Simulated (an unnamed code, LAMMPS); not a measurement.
**What do other settings change for amorphous polystyrene (as short chains C42H46) at 500 K (176 atoms)?**

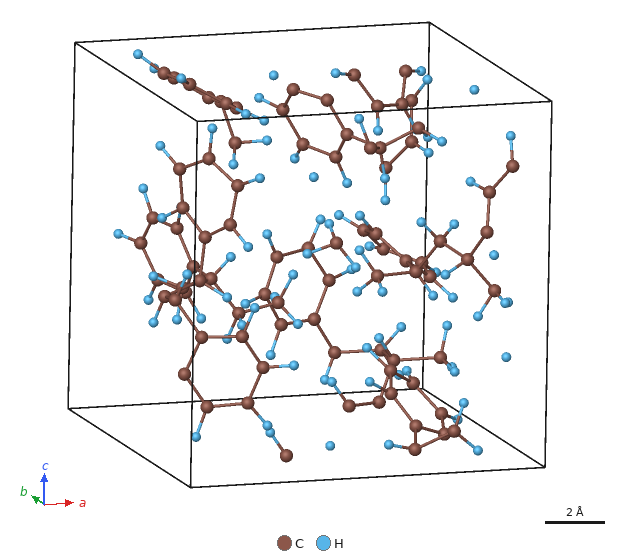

The cell (carbon brown, hydrogen blue). Bonds to atoms that aren't drawn are left out. Some periodic images of atoms are drawn too.

Density of this cell: 0.889 g/cm³. The cell holds 176 atoms: 84 C and 92 H. Cell: a = 12.719 Å, b = 12.719 Å, c = 12.719 Å, α = 90.0°, β = 90.0°, γ = 90.0°. 2 polystyrene chains of 5 units with methyl end groups placed at random, at 0.889 g/cm³; overlaps pushed apart, then 20 ps at 800 K with MMFF94 bonds, angles, torsions, charges and radii (Halgren, J. Comput. Chem. 17, 490 (1996)) in harmonic and 12-6 forms. Snapshot after 30 ps at 500 K and fixed volume.

Geometry: as built.

Reference run: Kohn-Sham DFT, PBE+D4, PAW (set soft_2), plane waves (unnamed code), cutoff 420 eV, Γ point, gaussian smearing of 0.025 eV.

```
r.m.s. force component                           : 1.222 eV/Å
pressure                                         : 3.528 GPa
gap (highest filled to lowest empty level) : 3.873 eV
SCF cycles                                       : 9
time                                             : 18 s on 4 threads of Intel Xeon Platinum 8488C (Sapphire Rapids), shared host
```

Variants, in no order:
A. cutoff 200 eV
B. JTH PAW set (780 eV)
C. functional revPBE+D4

**Question.** Rank the variants by how far their forces lie from the reference's, least first.

B, C, A.

| variant | Δ force, r.m.s. (meV/Å) | share of r.m.s. force (%) |
| --- | --- | --- |
| B. JTH PAW set (780 eV) | 9.47 | 0.775 |
| C. functional revPBE+D4 | 55.2 | 4.52 |
| A. cutoff 200 eV | 439 | 35.9 |

[Logs are printed without paths, hosts, clocks, repeated set-up lines and the standing remarks that a program may print on its own settings, such as how far it seeks lower states.]

[Hosts, paths, dates, database ids (printed as entryN), source tags and the programs' standing remarks are cut or masked in the printed files.]

[The MMFF94 radii named for the starting cell were scaled by 0.96; in molecules described by MMFF94, hydrogen bound to N, O or S took a small fixed 12-6 site in their place.]
